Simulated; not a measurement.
## Band gap of ZrBrN (layers cut from the bulk crystal) from density functionals to GW

Which level of theory is worth its cost for the gap of ZrBrN (layers cut from the bulk crystal)?

Calculated with an electronic-structure code; density functionals, hybrids and G0W0, plane waves, PAW.

## (1) The structure

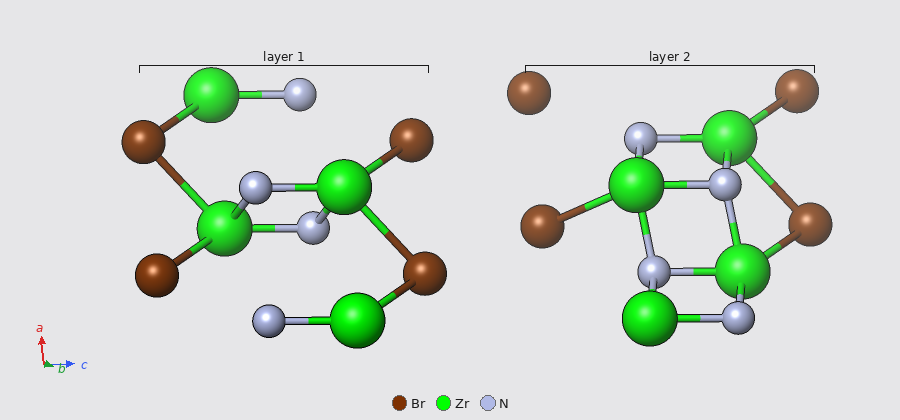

The cell as given, from the side, with the c axis across the page (bromine brown, zirconium green, nitrogen light blue). 2×1×1 cells are drawn. Bonds to atoms that aren't drawn are left out.

The cell holds 12 atoms: 4 Br, 4 Zr and 4 N. Its edges and angles: a = 3.635 Å, b = 3.635 Å, c = 55.800 Å, α = 90.0°, β = 90.0°, γ = 120.0°. It derives from ZrBrN. Regions: layer 1, 6 atoms (2 Br, 2 Zr and 2 N); layer 2, 6 atoms (2 Br, 2 Zr and 2 N). Vacuum lies along c.

The structure was relaxed with PBE-D3(BJ). At the settings of the band run the largest force is still 0.12 eV/Å. The runs that relaxed it are not among those shown. The default PAW set here is soft_2. Its files were made with PBE. The Coulomb interaction is cut off across the vacuum.

## (2) PBE on the 6×6×1 mesh

The cheap functional maps the bands first; the places of the edges decide which points the dearer methods must see.

This step: DFT, PBE, plane waves, PAW.

The input, input.yaml:

```yaml
crystal:
  lattice:
    - [3.6347174563, 1.0e-10, 0.0]
    - [-1.8173587282, 3.1477576527, 0.0]
    - [0.0, 0.0, 55.8]
  atoms:
    - { symbol: Br, position: [0.6076301933, 0.3923698067, 0.3537581627] }
    - { symbol: Zr, position: [0.9409635267, 0.0590364733, 0.3893191764] }
    - { symbol: "N", position: [0.27429686, 0.72570314, 0.3970619438] }
    - { symbol: "N", position: [0.9409635267, 0.0590364733, 0.4281255947] }
    - { symbol: Zr, position: [0.27429686, 0.72570314, 0.4358653551] }
    - { symbol: Br, position: [0.6076301933, 0.3923698067, 0.471304334] }
    - { symbol: Br, position: [0.9409635267, 0.0590364733, 0.528695666] }
    - { symbol: Zr, position: [0.27429686, 0.72570314, 0.5641346449] }
    - { symbol: "N", position: [0.6076301933, 0.3923698067, 0.5718744053] }
    - { symbol: "N", position: [0.27429686, 0.72570314, 0.6029380562] }
    - { symbol: Zr, position: [0.6076301933, 0.3923698067, 0.6106808236] }
    - { symbol: Br, position: [0.9409635267, 0.0590364733, 0.6462418373] }
  periodic: [true, true, false]
kpoints:
  mp_grid: { grid: [6, 6, 1] }
  band_path:
    path:
      - [0, 0, 0]
      - [0.5, 0, 0]
      - [0.3333333333333, 0.3333333333333, 0]
      - [0, 0, 0]
    npoints: 10
hamiltonian:
  xc: pbe
scf:
  occupations: { method: fermi_dirac, width: 0.02 }
  n_extra_bands: 8
output:
  eigenvalues: true
  forces: true
  stress: true
  write_density: true
  write_potential: true
  elf: true
  volumetric_format: npy
```

Command:

```console
> dft run input.yaml --threads 4 --pin off --max-ram 17510MiB --backend cpu --events-out ev --progress --plain --runs-dir out
```

Numbers of over 12 decimals in the logs are rounded to 6 here.

The program printed:

```text
scf.n_extra_bands = 8 over 48 filled bands (N_el = 96.0): the run solves 56 bands
Engine: dft, aarch64-unknown-linux-gnu
Pseudopotentials: kind: paw
Pseudopotential: Br, paw, valence charge 7, recommended cutoff 420 eV (normal), Br.paw
Pseudopotential: Zr, paw, valence charge 12, recommended cutoff 420 eV (normal), Zr.paw
Pseudopotential: N, paw, valence charge 5, recommended cutoff 420 eV (normal), N.paw
Functional definition: PBE
  parameter kappa = 0.804
  parameter beta = 0.066725
  exchange = pbe_x(kappa = kappa, mu = beta*pi^2/3)
  correlation = pbe_c(beta = beta)
Crystal: 12 atoms, lattice volume = 638.420 Å³
Basis set: ecut = 420 eV, 12295 PW (Γ), exchange–correlation on 50×50×750 points (8 copies of the dense FFT grid, shifted against one another)
Bands: 56, of which v1, the nominal top of the filled ones, is band 48 counted from 1 (47 counted from 0)
Symmetry: 12 space group operations
Space group: P-3m1 (ITA 164), of the structure as read, at distance tolerance 8.6e-5 Å
k-points: 7 of 36
Non-local potential: Br, projectors of the file, l = 0: 2, l = 1: 2, l = 2: 2
Non-local potential: Zr, projectors of the file, l = 0: 3, l = 1: 2, l = 2: 2, l = 3: 2
Non-local potential: N, projectors of the file, l = 0: 2, l = 1: 2, l = 2: 1
PAW form: soft (Blöchl's): semilocal exchange-correlation on the pseudo side does not see the compensation charge
PAW one-centre angular grid: Br, 110 points (default); XC on 64 Gauss nodes
PAW one-centre angular grid: Zr, 590 points (default); XC on 64 Gauss nodes
PAW one-centre angular grid: N, 110 points (default); XC on 64 Gauss nodes
Initial density: superposition of atomic densities (neutral atoms: chi_scale 0, normalization atom), corrected by the library's trained network
Initial wavefunctions: pseudopotential atomic-orbital guess
Functional: x = pbe(κ = 0.804, μ = 0.219515), c = pbe(β = 0.066725)
SCF iter   1: F=—  HF=-29423.834468 eV  |F-HF|=—  |Δ(HF+E_count)|=         —  Δρ=1.86e-3  dr2=4.06e-2  ethr=1.77e-3  ⟨swp⟩=13.1  Hψ=2568  notcnv=0
preconditioner: auto → Resta (q_TF=auto, 1.990 Å⁻¹)  ε∞=2.8  [insulator: Δε(μ)=1.537 eV  Ē_g=8.694 eV  σ=0.020 eV  W_gap=1.00  n_scr=34 (ndim 8)  ℏωp=11.8 eV  f_vac=0.645  D(μ)=0.00/eV (n_scr^D=0)  ε∞_Penn≈2.8  vacuum switching on, ρ_ref=5.5e-3 e/Å³]
SCF iter   2: F=—  HF=-29423.838336 eV  |F-HF|=—  |Δ(HF+E_count)|=   3.87e-3  Δρ=1.12e-3  dr2=1.22e-2  ethr=4.23e-5  ⟨swp⟩=4.6  Hψ=975  notcnv=0  defer=26
SCF iter   3: F=—  HF=-29423.838554 eV  |F-HF|=—  |Δ(HF+E_count)|=   2.18e-4  Δρ=6.17e-4  dr2=1.32e-3  ethr=1.27e-5  ⟨swp⟩=2.9  Hψ=679  notcnv=0  defer=26
SCF iter   4: F=—  HF=-29423.840637 eV  |F-HF|=—  |Δ(HF+E_count)|=   2.08e-3  Δρ=2.24e-4  dr2=3.56e-4  ethr=1.38e-6  ⟨swp⟩=3.1  Hψ=880  notcnv=0  defer=26
SCF iter   5: F=—  HF=-29423.840813 eV  |F-HF|=—  |Δ(HF+E_count)|=   1.76e-4  Δρ=5.98e-5  dr2=2.61e-5  ethr=3.70e-7  ⟨swp⟩=2.9  Hψ=718  notcnv=0  defer=26
SCF iter   6: F=—  HF=-29423.840740 eV  |F-HF|=—  |Δ(HF+E_count)|=   7.34e-5  Δρ=2.33e-5  dr2=4.92e-6  ethr=2.72e-8  ⟨swp⟩=3.4  Hψ=927  notcnv=0  defer=26
SCF iter   7: F=—  HF=-29423.840742 eV  |F-HF|=—  |Δ(HF+E_count)|=   2.48e-6  Δρ=9.41e-6  dr2=7.81e-7  ethr=5.13e-9  ⟨swp⟩=2.7  Hψ=714  notcnv=0  defer=26
SCF iter   8: F=—  HF=-29423.840743 eV  |F-HF|=—  |Δ(HF+E_count)|=   6.58e-7  Δρ=5.14e-6  dr2=2.27e-7  ethr=8.13e-10  ⟨swp⟩=3.1  Hψ=794  notcnv=0  defer=26
SCF iter   9: F=-29423.840743 eV  HF=-29423.840743 eV  |F-HF|=3.79e-9  |Δ(HF+E_count)|=   1.92e-7  Δρ=1.50e-6  dr2=1.92e-8  ethr=1.04e-10  ⟨swp⟩=27.3  Hψ=4743  notcnv=0
SCF 1 converged in 9 iterations: F = -29423.840743 eV  dr2 = 1.92e-8
[...]
NSCF: frozen V_eff on 31 k-points
SCF converged after 9 iterations
Free energy (F): -29423.840743 eV
Harris-Foulkes:  -29423.840743 eV  (|F-HF|=3.79e-9)
Internal energy: -29423.840743 eV  (E = F + TS)
E sigma→0 (E₀):  -29423.840743 eV
Fermi energy:    -5.406923 eV
--- Per-component energies (eV) ---
  E_band       = -1954.278749
  E_kinetic    = 2399.056448
  E_local      = -577763.576882  (includes V_loc(G=0)·N_el)
  E_nonlocal   = 773.869852
  E_hartree    = 287284.682198
  E_xc         = -1952.956243
  E_vxc        = -1493.993227  (∫ρ·V_xc dr)
  E_paw        = -21307.864745  (= ΣΔE_a)
  E_vpaw       = -438.997956  (= ΣTr[D̂ρ^β])
  E_aug_tail   = 0.000496  (compensation charges beyond the density's cutoff)
  E_ewald      = 281142.948133
  E_smearing   = -0.000000  (= −TS)
  E_closure    = -0.000000  (closes the sum)
  Σ components = -29423.840743   (vs F -29423.840743, Δ=0.00e0)
--- Forces (eV/Å), atoms counted from 1 ---
  atom   1  Br    -0.00000000    -0.00000000    -0.12202350
  atom   2  Zr    -0.00000000    -0.00000000    -0.08999044
  atom   3  N      0.00000000     0.00000000    -0.02041002
  atom   4  N     -0.00000000    -0.00000000     0.01195001
  atom   5  Zr     0.00000000     0.00000000     0.03414146
  atom   6  Br     0.00000000     0.00000000     0.03092083
  atom   7  Br     0.00000000    -0.00000000    -0.03092083
  atom   8  Zr    -0.00000000    -0.00000000    -0.03414146
  atom   9  N      0.00000000     0.00000000    -0.01195001
  atom  10  N     -0.00000000    -0.00000000     0.02041002
  atom  11  Zr     0.00000000     0.00000000     0.08999044
  atom  12  Br     0.00000000     0.00000000     0.12202350
  max |Σ_I F_I| component: 1.06e-16 eV/Å
--- 2D stress c σ (N/m, compression-positive) ---
        5.143773       0.000000       0.000000
        0.000000       5.143773       0.000000
        0.000000       0.000000       0.000000
  P = ½ c Tr σ = 5.1438 N/m
--- Band table (eV; the first three rows and the last of 7) ---
  k-point 0: bands = [... 44 lower, -6.7748, -6.7748, -6.3876, -6.1727, -3.5839, -3.5839, -3.5821, -3.5821, ... 4 higher]
  k-point 1: bands = [... 44 lower, -7.0350, -6.9795, -6.4427, -6.4039, -3.3983, -3.3888, -3.3078, -3.2580, ... 4 higher]
  k-point 2: bands = [... 44 lower, -7.3938, -7.3361, -6.9638, -6.8934, -3.1206, -3.0961, -2.8518, -2.7597, ... 4 higher]
  k-point 6: bands = [... 44 lower, -7.7348, -7.7348, -6.6590, -6.6590, -4.6134, -4.6134, -3.5066, -3.5066, ... 4 higher]
```

The job ended after 16 s (4 threads of Arm Neoverse V1, shared host; peak memory 1.5 GiB).

In the SCF lines HF is the Harris–Foulkes energy and dr2 the Hartree energy of the density residual, in eV; the loop may stop once dr2 is under the threshold and the program's other checks hold. Hψ counts applications of the Hamiltonian.

This step gave:

- filled bands: 48
- gap: 1.559 eV
- valence top at: Γ
- conduction bottom at: K
- least direct gap: 2.046 eV
- cell height: 55.80 Å
- thickness between outer atoms: 16.32 Å
- ionisation potential (top face): 6.173 eV
- electron affinity (top face): 4.613 eV

The gap is indirect, with the least direct gap 0.49 eV higher.

## (3) PBE+SOC on the 6×6×1 mesh

Spin-orbit coupling can split or shift the edges; a non-collinear run measures by how much.

This step: DFT, PBE with spin-orbit coupling, plane waves, PAW.

Edit input.yaml of step 2 so:

```diff
@@ -22,8 +22,4 @@
   band_path:
-    path:
-      - [0, 0, 0]
-      - [0.5, 0, 0]
-      - [0.3333333333333, 0.3333333333333, 0]
-      - [0, 0, 0]
-    npoints: 10
+    path: [[0.0, 0.0, 0.0], [0.5, 0.0, 0.0], [0.3333333333, 0.3333333333, 0.0]]
+    npoints: 1
 hamiltonian:
@@ -31,4 +27,7 @@
 scf:
-  occupations: { method: fermi_dirac, width: 0.02 }
-  n_extra_bands: 8
+  occupations: { method: fixed }
+  n_extra_bands: 16
+magnetization:
+  noncollinear: true
+  spin_orbit: true
 output:
@@ -37,5 +36 @@
   stress: true
-  write_density: true
-  write_potential: true
-  elf: true
-  volumetric_format: npy
```

The program printed:

```text
[...]
non-collinear run that drives no moment, with spin-orbit: no starting moment large enough to seed its density (crystal.atoms[].spin), no starting occupations that ask for one, no magnetisation constraint and no magnetic field, so the semilocal B_xc is pinned to zero
Crystal: 12 atoms, lattice volume = 638.420 Å³
Basis set: ecut = 420 eV, 12295 PW (Γ), exchange–correlation on 50×50×750 points (8 copies of the dense FFT grid, shifted against one another)
Bands: 112, of which v1, the nominal top of the filled ones, is band 96 counted from 1 (95 counted from 0)
Symmetry: 12 space group operations + 12 with time reversal
[...]
k-points: 7 of 36
Projection manifold: j_resolved (fully-relativistic pseudo-atomic orbitals)
[...]
atom   8  Zr    -0.00000000    -0.00000000    -0.02994052
  atom   9  N      0.00000000     0.00000000    -0.01276686
  atom  10  N     -0.00000000    -0.00000000     0.02139218
  atom  11  Zr     0.00000000     0.00000000     0.08560601
  atom  12  Br     0.00000000     0.00000000     0.12521489
  max |Σ_I F_I| component: 2.78e-17 eV/Å
--- 2D stress c σ (N/m, compression-positive) ---
        5.143953       0.000000       0.000000
        0.000000       5.143953       0.000000
        0.000000       0.000000       0.000000
  P = ½ c Tr σ = 5.1440 N/m
--- Band table (eV; the first three rows and the last of 7) ---
  k-point 0: bands = [... 92 lower, -6.3674, -6.3674, -6.1498, -6.1498, -3.5900, -3.5900, -3.5882, -3.5882, ... 12 higher]
  k-point 1: bands = [... 92 lower, -6.4203, -6.4203, -6.3813, -6.3813, -3.3929, -3.3929, -3.3833, -3.3833, ... 12 higher]
  k-point 2: bands = [... 92 lower, -6.9382, -6.9382, -6.8725, -6.8725, -3.1166, -3.1166, -3.0923, -3.0923, ... 12 higher]
  k-point 6: bands = [... 92 lower, -6.6530, -6.6530, -6.6528, -6.6528, -4.6089, -4.6089, -4.6084, -4.6084, ... 12 higher]
[key lines of the parts left out:]
SCF converged after 12 iterations
Magnetization: |M| = 0.0000 μB,  M = (+0.0000, +0.0000, +0.0000) μB
Free energy (F): -29428.695125 eV
Fermi energy:    -6.149818 eV
```

Run time: 90 s. Hardware: 4 threads; peak memory 4.3 GiB.

Numbers from this step:

```
gap                             : 1.541 eV
valence top at                  : Γ
conduction bottom at            : K
least direct gap                : 2.044 eV
cell height                     : 55.80 Å
thickness between outer atoms   : 16.32 Å
ionisation potential (top face) : 6.150 eV
electron affinity (top face)    : 4.609 eV
```

The gap stands −0.02 eV against PBE.

## (4) HSE06 on the 6×6×1 mesh

HSE06 mixes in a quarter of exact exchange at short range. Exchange couples all pairs of k points, which makes a full band path dear, so levels are read on the mesh and at chosen points.

This step: DFT, HSE06, plane waves, PAW.

Edit input.yaml of step 3 so:

```diff
@@ -25,12 +25,7 @@
 hamiltonian:
-  xc: pbe
+  xc: hse06
 scf:
   occupations: { method: fixed }
-  n_extra_bands: 16
-magnetization:
-  noncollinear: true
-  spin_orbit: true
+  n_extra_bands: 8
 output:
   eigenvalues: true
-  forces: true
-  stress: true
```

The program printed:

```text
[...]
davidson cushion auto → on  (no smearing: the cushion is to keep the highest requested band from converging to the state above it; pin scf.eigensolver.cushion to override)
Crystal: 12 atoms, lattice volume = 638.420 Å³
Basis set: ecut = 420 eV, 12295 PW (Γ)
Bands: 56, of which v1, the nominal top of the filled ones, is band 48 counted from 1 (47 counted from 0)
[... 1 set-up line as in the run before ...]
[...]
k-points: 7 of 36
[...]
k-point 0: bands = [... 44 lower, -7.5851, -7.5851, -7.1169, -6.8916, -3.1856, -3.1856, -3.1838, -3.1838, ... 4 higher]
  k-point 1: bands = [... 44 lower, -7.8584, -7.7992, -7.1901, -7.1455, -3.0087, -2.9992, -2.9459, -2.8957, ... 4 higher]
  k-point 2: bands = [... 44 lower, -8.2482, -8.1851, -7.7719, -7.7036, -2.7162, -2.6904, -2.4742, -2.3757, ... 4 higher]
  k-point 6: bands = [... 44 lower, -8.6430, -8.6430, -7.4960, -7.4960, -4.4267, -4.4267, -3.1673, -3.1673, ... 4 higher]
  the weakly bound empty levels are not read free of the cell's end (exact_exchange)
[key lines of the parts left out:]
Free energy (F): -29441.160362 eV
Fermi energy:    -6.891569 eV
```

Run time: 6.2 min. Hardware: 4 threads; peak memory 13 GiB.

Numbers from this step:

```
gap                             : 2.465 eV
valence top at                  : Γ
conduction bottom at            : K
least direct gap                : 3.069 eV
ionisation potential (top face) : 6.891 eV
electron affinity (top face)    : 4.427 eV
```

The gap stands +0.91 eV against PBE.

## (5) G0W0@PBE, 6×6×1 mesh, 437 empty bands, screening to 45 eV

Now the one-shot GW correction: screening in the RPA, then the self-energy of the levels asked for.

This step: G0W0 on PBE, plane waves, PAW.

Edit input.yaml of step 4 so:

```diff
@@ -21,11 +21,12 @@
   mp_grid: { grid: [6, 6, 1] }
-  band_path:
-    path: [[0.0, 0.0, 0.0], [0.5, 0.0, 0.0], [0.3333333333, 0.3333333333, 0.0]]
-    npoints: 1
 hamiltonian:
-  xc: hse06
+  xc: pbe
 scf:
   occupations: { method: fixed }
-  n_extra_bands: 8
-output:
-  eigenvalues: true
+  convergence: { dr2_threshold: 1.0e-10 }
+gw:
+  n_empty_bands: 437
+  ecut_chi: 45.0
+  qp_bands: [v4, c4]
+  qp_kpoints: band_edges
+  screening: { model: contour_deformation }
```

The program printed:

```text
[...]
Crystal: 12 atoms, lattice volume = 638.420 Å³
Basis set: ecut = 420 eV, 12295 PW (Γ)
Bands: 60, of which v1, the nominal top of the filled ones, is band 48 counted from 1 (47 counted from 0)
[... 1 set-up line as in the run before ...]
[...]
k-points: 7 of 36
[...]
0    52     -3.5819   -10.5535    -4.7759   -16.5296  0.7792    -2.3553    -2.3817  root
[...]
6    49     -4.6132   -11.3109    -3.6645   -16.0492  0.7906    -3.5237    -3.5395  root
     6    50     -4.6132   -11.3109    -3.6645   -16.0492  0.7906    -3.5237    -3.5395  root
     6    51     -3.5064   -10.4854    -4.5277   -16.1379  0.7832    -2.3591    -2.3817  root
     6    52     -3.5064   -10.4854    -4.5277   -16.1379  0.7832    -2.3591    -2.3817  root
[key lines of the parts left out:]
SCF converged after 12 iterations
Free energy (F): -29423.841455 eV
Fermi energy:    -6.172582 eV
```

It took 7.3 min on 4 threads; peak memory 4.6 GiB.

This step gave:

| Item | Value |
| --- | --- |
| bands summed | 485 |
| plane waves in the screening matrix | 355 |
| G0W0 gap on the mesh | 2.592 eV |
| k of the valence top | 0, 0, 0 |
| k of the conduction bottom | 0.3333, 0.3333, 0 |
| starting gap on the mesh | 1.559 eV |
| least direct G0W0 gap on the computed points | 2.954 eV |

The gap on the mesh goes from 1.56 eV to 2.59 eV, a correction of +1.03 eV. Between the two edge states, bare exchange in place of the xc potential would open the gap by 7.47 eV, and correlation takes back 6.44 eV.

## (6) All levels together

Times are wall times on 4 threads of Arm Neoverse V1, shared host, good to a factor of about two. G0W0 rows are gaps on the mesh, lowered by the amount that the mesh misses the start's edges, a rough step that assumes the same correction there, and left as they are where G0W0 moved an edge. Each GW time includes its own self-consistent start, and the row with a band path holds that path's cost.

| level | mesh | empty bands, cutoff | gap (eV) | least direct gap (eV) | time |
| --- | --- | --- | --- | --- | --- |
| PBE | 6×6×1 | - | 1.56 | 2.05 | 16 s |
| PBE+SOC | 6×6×1 | - | 1.54 | 2.04 | 90 s |
| HSE06 | 6×6×1 | - | 2.46 | 3.07 | 6.2 min |
| G0W0@PBE | 6×6×1 | 437, 45 eV | 2.59 | - | 7.3 min |

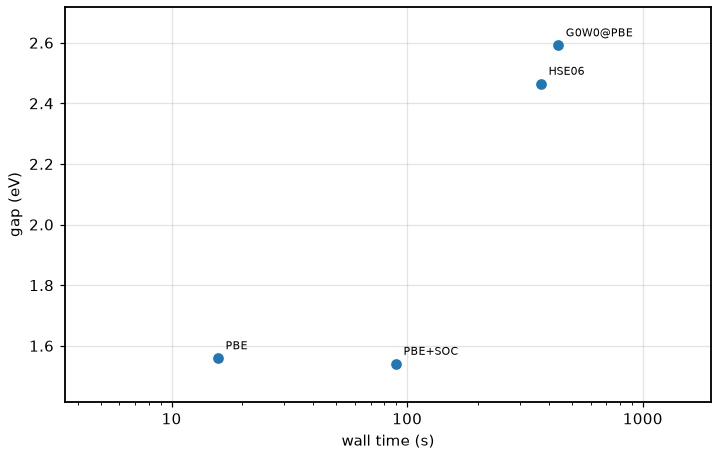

Gap against wall time for each level.

## (7) Summary of results

```yaml
pbe: 1.56 eV
pbe_soc: 1.54 eV
hse06: 2.46 eV
g0w0_pbe: 2.59 eV (485 bands)
how_g0w0_is_read: gap on the mesh, lowered by the amount that the mesh misses the start's edges, a rough step that assumes the same correction there
known_limits: not at the basis limit; coarse mesh for a sheet; no spin-orbit coupling
```

In words: The lowest rung within 0.25 eV of G0W0@PBE is HSE06 (2.46 eV). Of the functionals, HSE06 lies nearest G0W0@PBE (−0.13 eV). Spin-orbit coupling changes the PBE gap by −0.02 eV; only rows marked SOC hold it. Bands and cutoff are finite, so the gap is not at the basis limit. The miss can reach some tenths of an eV and take either sign; the mesh is an error of its own. The mesh in the plane is coarse for a sheet; gap and any exciton binding can still move on denser ones.

[Paths, hosts, dates, memory and timing lines, banners, echoed tables and standing remarks are left out of the program output.]

[Logs are printed without paths, hosts, clocks, repeated set-up lines and the standing remarks that a program may print on its own settings, such as how far it seeks lower states.]

[Runs of the session that timed out or met a known fault of the program may be left out.]

[Cells called generated may have been cut or substituted from an entry of the Crystallography Open Database or the Materials Project.]

[Hosts, paths, dates, database ids (printed as entryN), source tags and the programs' standing remarks are cut or masked in the printed files.]
